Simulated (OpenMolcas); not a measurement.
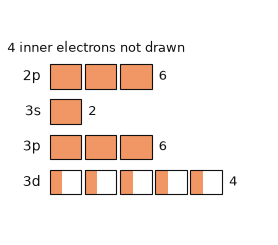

Fig. 1: The outer shells of the leading configuration of the lowest level: a box for each of the 2l + 1 orbitals, shaded by the share of the shell that is filled, with the electron count at the right.

## Mn³⁺: multiconfigurational calculation

System: Mn³⁺, among 6 point charges of −1.5 e at 1.83 Å, trigonal antiprism (D3d), axial distortion 0.84, whose field is part of the energies.
Method: state-averaged SS-CASPT2, IPEA shift 0.25, imaginary shift 0.1 hartree, closed shells 3s 3p correlated, active space 4 electrons in the shell 3d, basis ANO-RCC-VTZP, DKH2 scalar Hamiltonian, spin-orbit coupling by RASSI with atomic mean-field integrals (OpenMolcas).

## Log (extracts)
```
--- CASPT2 ---
Orbital specifications:
      -----------------------

      Symmetry species                           1   2
                                                ag  au
      Frozen orbitals                            2   3
      Inactive orbitals                          1   3
      Active orbitals                            5   0
      Secondary orbitals                        22  23
      Deleted orbitals                           0   0
      Number of basis functions                 30  29
Type of calculation                        SS-CASPT2
      Fock operator                              state-specific
      IPEA shift                                 0.25
      Real shift                                 0.00
      Imaginary shift                            0.10
      The input orbitals will be transformed to quasi-canonical
Reference energy:       -1163.2391201232
      E2 (Non-variational):      -0.3705174396
      Shift correction:          -0.0000853573
      E2 (Variational):          -0.3706027969
      Total energy:           -1163.6097229201
      Residual norm:              0.0000005919
      Reference weight:           0.95520
      Contributions to the CASPT2 correlation energy
      Active & Virtual Only:         -0.0455221053
      One Inactive Excited:          -0.1863153255
      Two Inactive Excited:          -0.1386800088
Reference energy:       -1163.2391201183
      E2 (Non-variational):      -0.3706268673
      Shift correction:          -0.0000871202
      E2 (Variational):          -0.3707139875
      Total energy:           -1163.6098341058
      Residual norm:              0.0000006266
      Reference weight:           0.95514
      Contributions to the CASPT2 correlation energy
      Active & Virtual Only:         -0.0455801836
      One Inactive Excited:          -0.1863459330
      Two Inactive Excited:          -0.1387007507
::    CASPT2 Root  1     Total energy:  -1163.60972292
::    CASPT2 Root  2     Total energy:  -1163.60983411
::    CASPT2 Root  3     Total energy:  -1163.60036888
::    CASPT2 Root  4     Total energy:  -1163.57383346
::    CASPT2 Root  5     Total energy:  -1163.57372351
--- CASPT2 ---
Orbital specifications:
      -----------------------

      Symmetry species                           1   2
                                                ag  au
      Frozen orbitals                            2   3
      Inactive orbitals                          1   3
      Active orbitals                            5   0
      Secondary orbitals                        22  23
      Deleted orbitals                           0   0
      Number of basis functions                 30  29
Type of calculation                        SS-CASPT2
      Fock operator                              state-specific
      IPEA shift                                 0.25
      Real shift                                 0.00
      Imaginary shift                            0.10
      The input orbitals will be transformed to quasi-canonical
Reference energy:       -1163.1435474398
      E2 (Non-variational):      -0.3781869504
      Shift correction:          -0.0001347257
      E2 (Variational):          -0.3783216761
      Total energy:           -1163.5218691159
      Residual norm:              0.0000007002
      Reference weight:           0.95315
      Contributions to the CASPT2 correlation energy
      Active & Virtual Only:         -0.0518052521
      One Inactive Excited:          -0.1887366056
      Two Inactive Excited:          -0.1376450926
Reference energy:       -1163.1435474326
      E2 (Non-variational):      -0.3782706389
      Shift correction:          -0.0001273891
      E2 (Variational):          -0.3783980280
      Total energy:           -1163.5219454606
      Residual norm:              0.0000006544
      Reference weight:           0.95314
      Contributions to the CASPT2 correlation energy
      Active & Virtual Only:         -0.0517931193
      One Inactive Excited:          -0.1888253901
      Two Inactive Excited:          -0.1376521295
::    CASPT2 Root  1     Total energy:  -1163.52186912
::    CASPT2 Root  2     Total energy:  -1163.52194546
::    CASPT2 Root  3     Total energy:  -1163.51551947
::    CASPT2 Root  4     Total energy:  -1163.51192325
::    CASPT2 Root  5     Total energy:  -1163.51172097
::    CASPT2 Root  6     Total energy:  -1163.51336412
::    CASPT2 Root  7     Total energy:  -1163.51051512
::    CASPT2 Root  8     Total energy:  -1163.50894912
::    CASPT2 Root  9     Total energy:  -1163.50901921
::    CASPT2 Root 10     Total energy:  -1163.50398552
::    CASPT2 Root 11     Total energy:  -1163.50418411
::    CASPT2 Root 12     Total energy:  -1163.50139008
::    CASPT2 Root 13     Total energy:  -1163.50132345
::    CASPT2 Root 14     Total energy:  -1163.49833439
::    CASPT2 Root 15     Total energy:  -1163.49825946
::    CASPT2 Root 16     Total energy:  -1163.50070706
::    CASPT2 Root 17     Total energy:  -1163.49088681
::    CASPT2 Root 18     Total energy:  -1163.48631646
::    CASPT2 Root 19     Total energy:  -1163.48616846
::    CASPT2 Root 20     Total energy:  -1163.48238668
::    CASPT2 Root 21     Total energy:  -1163.47912156
::    CASPT2 Root 22     Total energy:  -1163.47747018
::    CASPT2 Root 23     Total energy:  -1163.46635994
::    CASPT2 Root 24     Total energy:  -1163.46543697
::    CASPT2 Root 25     Total energy:  -1163.46528835
::    CASPT2 Root 26     Total energy:  -1163.46357115
::    CASPT2 Root 27     Total energy:  -1163.45869243
::    CASPT2 Root 28     Total energy:  -1163.45875254
::    CASPT2 Root 29     Total energy:  -1163.45824579
::    CASPT2 Root 30     Total energy:  -1163.45827286
--- CASPT2 ---
Orbital specifications:
      -----------------------

      Symmetry species                           1   2
                                                ag  au
      Frozen orbitals                            2   3
      Inactive orbitals                          1   3
      Active orbitals                            5   0
      Secondary orbitals                        22  23
      Deleted orbitals                           0   0
      Number of basis functions                 30  29
Type of calculation                        SS-CASPT2
      Fock operator                              state-specific
      IPEA shift                                 0.25
      Real shift                                 0.00
      Imaginary shift                            0.10
      The input orbitals will be transformed to quasi-canonical
Reference energy:       -1163.0879440520
      E2 (Non-variational):      -0.3848314536
      Shift correction:          -0.0000953438
      E2 (Variational):          -0.3849267975
      Total energy:           -1163.4728708495
      Residual norm:              0.0000007621
      Reference weight:           0.95260
      Contributions to the CASPT2 correlation energy
      Active & Virtual Only:         -0.0545182236
      One Inactive Excited:          -0.1904281627
      Two Inactive Excited:          -0.1398850673
Reference energy:       -1163.0860023177
      E2 (Non-variational):      -0.3838080889
      Shift correction:          -0.0001083082
      E2 (Variational):          -0.3839163972
      Total energy:           -1163.4699187148
      Residual norm:              0.0000009813
      Reference weight:           0.95155
      Contributions to the CASPT2 correlation energy
      Active & Virtual Only:         -0.0527709870
      One Inactive Excited:          -0.1967563241
      Two Inactive Excited:          -0.1342807778
::    CASPT2 Root  1     Total energy:  -1163.47287085
::    CASPT2 Root  2     Total energy:  -1163.46991871
::    CASPT2 Root  3     Total energy:  -1163.46991005
::    CASPT2 Root  4     Total energy:  -1163.46717809
::    CASPT2 Root  5     Total energy:  -1163.46700304
::    CASPT2 Root  6     Total energy:  -1163.46071932
::    CASPT2 Root  7     Total energy:  -1163.46765091
::    CASPT2 Root  8     Total energy:  -1163.46744280
::    CASPT2 Root  9     Total energy:  -1163.46462175
::    CASPT2 Root 10     Total energy:  -1163.46047937
::    CASPT2 Root 11     Total energy:  -1163.46048258
::    CASPT2 Root 12     Total energy:  -1163.45717907
::    CASPT2 Root 13     Total energy:  -1163.45700012
::    CASPT2 Root 14     Total energy:  -1163.44804076
::    CASPT2 Root 15     Total energy:  -1163.44109385
::    CASPT2 Root 16     Total energy:  -1163.44148222
::    CASPT2 Root 17     Total energy:  -1163.43997786
::    CASPT2 Root 18     Total energy:  -1163.43997001
::    CASPT2 Root 19     Total energy:  -1163.43682276
::    CASPT2 Root 20     Total energy:  -1163.42986331
::    CASPT2 Root 21     Total energy:  -1163.42535966
::    CASPT2 Root 22     Total energy:  -1163.42503464
::    CASPT2 Root 23     Total energy:  -1163.43283671
::    CASPT2 Root 24     Total energy:  -1163.43301543
::    CASPT2 Root 25     Total energy:  -1163.40923842
::    CASPT2 Root 26     Total energy:  -1163.41361204
::    CASPT2 Root 27     Total energy:  -1163.41333533
::    CASPT2 Root 28     Total energy:  -1163.40148271
::    CASPT2 Root 29     Total energy:  -1163.40014159
::    CASPT2 Root 30     Total energy:  -1163.38780391
```

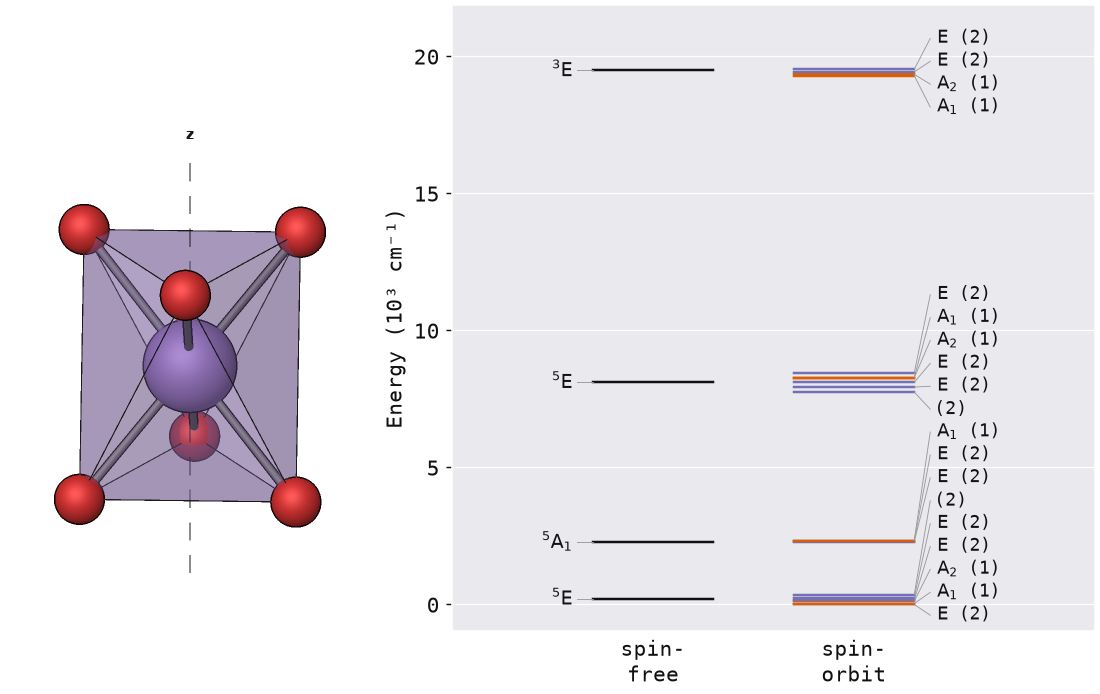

Fig. 2: Mn³⁺ (3d⁴) among 6 point charges of −1.5 e at 1.83 Å, arranged as: trigonal antiprism (D3d), axial distortion 0.84, with its levels. Labels give the representation in O, Td, D4 or D3 as the site allows (double group for half-integer spin) where it could be assigned and, in brackets, the degeneracy; spin-free states, where drawn, share the zero of the spin-orbit levels. The ground level is E, doubly degenerate, 100 % from states of spin multiplicity 5. Its principal g values are 0.00, 0.00 and 6.01, easy-axis. The next level lies at 31 cm⁻¹ (A₁). The lowest spin-free state is ⁵E, from the free-ion D term; of the same spin there follow at 2,070 cm⁻¹ (⁵A₁) and 7,900 cm⁻¹ (⁵E) above it.

## Input
```
&GATEWAY
Coord
1

Mn 0.0 0.0 0.0
Basis=ANO-RCC-VTZP
Group=XYZ
NoMove
AngMom=0.0 0.0 0.0
AMFI
XField
3 Angstrom 0
0.000000 1.315902 1.271732 -1.500000
1.139604 -0.657951 1.271732 -1.500000
1.139604 0.657951 -1.271732 -1.500000
&SEWARD
&RASSCF
FileOrb=start.orb
Symmetry=1
Spin=5
nActEl=4 0 0
Inactive=3 6
Ras2=5 0
CIRoot=5 5 1
SDav=5
CIMx=300
Iter=120 100
PrWF=0.3
OrbListing=Nothing
MaxOrb=0
>>> COPY $Project.JobIph JOB001
&RASSCF
FileOrb=start.orb
Symmetry=1
Spin=3
nActEl=4 0 0
Inactive=3 6
Ras2=5 0
CIRoot=45 45 1
SDav=45
CIMx=300
Iter=120 100
PrWF=0.3
OrbListing=Nothing
MaxOrb=0
>>> COPY $Project.JobIph JOB002
&RASSCF
FileOrb=start.orb
Symmetry=1
Spin=1
nActEl=4 0 0
Inactive=3 6
Ras2=5 0
CIRoot=50 50 1
SDav=50
CIMx=300
Iter=120 100
PrWF=0.3
OrbListing=Nothing
MaxOrb=0
>>> COPY $Project.JobIph JOB003
&RASSI
NrOfJobIphs=3 5 45 50
1 2 3 4 5
1 2 3 4 5 6 7 8 9 10 11 12 13 14 15 16 17 18 19 20 21 22 23 24 25 26 27
28 29 30 31 32 33 34 35 36 37 38 39 40 41 42 43 44 45
1 2 3 4 5 6 7 8 9 10 11 12 13 14 15 16 17 18 19 20 21 22 23 24 25 26 27
28 29 30 31 32 33 34 35 36 37 38 39 40 41 42 43 44 45 46 47 48 49 50
IphNames
JOB001
JOB002
JOB003
EJob
SpinOrbit
DIPRint=1.0
SOCoupling=1000.0
Subsets=2
Property=9
'ANGMOM' 1 'ANGMOM' 2 'ANGMOM' 3 'MLTPL  1' 1 'MLTPL  1' 2 'MLTPL  1' 3
'AMFI' 1 'AMFI' 2 'AMFI' 3
SOProperty=3
'ANGMOM' 1 'ANGMOM' 2 'ANGMOM' 3
>>> COPY JOB001 $Project.JobIph
&CASPT2
Multistate=5 1 2 3 4 5
NoMult
Frozen=2 3
IPEA=0.25
Imaginary=0.1
MaxIter=60
WThr=0.0 0.3 0.05
PrWF=0.5
NoMix
>>> COPY JOB002 $Project.JobIph
&CASPT2
Multistate=45 1 2 3 4 5 6 7 8 9 10 11 12 13 14 15 16 17 18 19 20 21 22
23 24 25 26 27 28 29 30 31 32 33 34 35 36 37 38 39 40 41 42 43 44 45
NoMult
Frozen=2 3
IPEA=0.25
Imaginary=0.1
MaxIter=60
WThr=0.0 0.3 0.05
PrWF=0.5
NoMix
>>> COPY JOB003 $Project.JobIph
&CASPT2
Multistate=50 1 2 3 4 5 6 7 8 9 10 11 12 13 14 15 16 17 18 19 20 21 22
23 24 25 26 27 28 29 30 31 32 33 34 35 36 37 38 39 40 41 42 43 44 45 46
47 48 49 50
NoMult
Frozen=2 3
IPEA=0.25
Imaginary=0.1
MaxIter=60
WThr=0.0 0.3 0.05
PrWF=0.5
NoMix
```

The file start.orb holds starting orbitals from an earlier step. A driver script formed the levels outside the program, from RASSI's spin-orbit matrix and the CASPT2 energies (for multi-state variants, the effective Hamiltonian), averaged over the components of each term or state. The log and the time are those of the CASPT2 step.

Run as:
```bash
OMP_NUM_THREADS=1 MOLCAS_MEM=1689 MOLCAS_PROJECT=a pymolcas a.inp > a.log  # once for each step of the input, in one work folder
```

## Key numbers

- outcome: converged
- energy of the lowest spin-free term: −1163.60978 hartree
- energy of the lowest spin-orbit level: −1163.61076 hartree
- CASPT2 correlation energy: −0.3707 hartree
- largest spread among components of a term: 92.6 cm⁻¹
- lowest reference weight: 0.938
- hardware: 1 thread of Intel Xeon @ 2.90GHz (Ice Lake), 16 GiB of memory available, shared host
- wall time: 13 s

## Notes

The components of ¹E, which symmetry makes degenerate, are split by 93 cm⁻¹ in CASPT2, and those of 5 more by over 50 cm⁻¹. This is an artefact; the levels of such states rest on averages and are uncertain by about as much. Limits: point charges lack covalency, field too small at true ligand charges; small active space favours high spin, ground spin may be wrong.
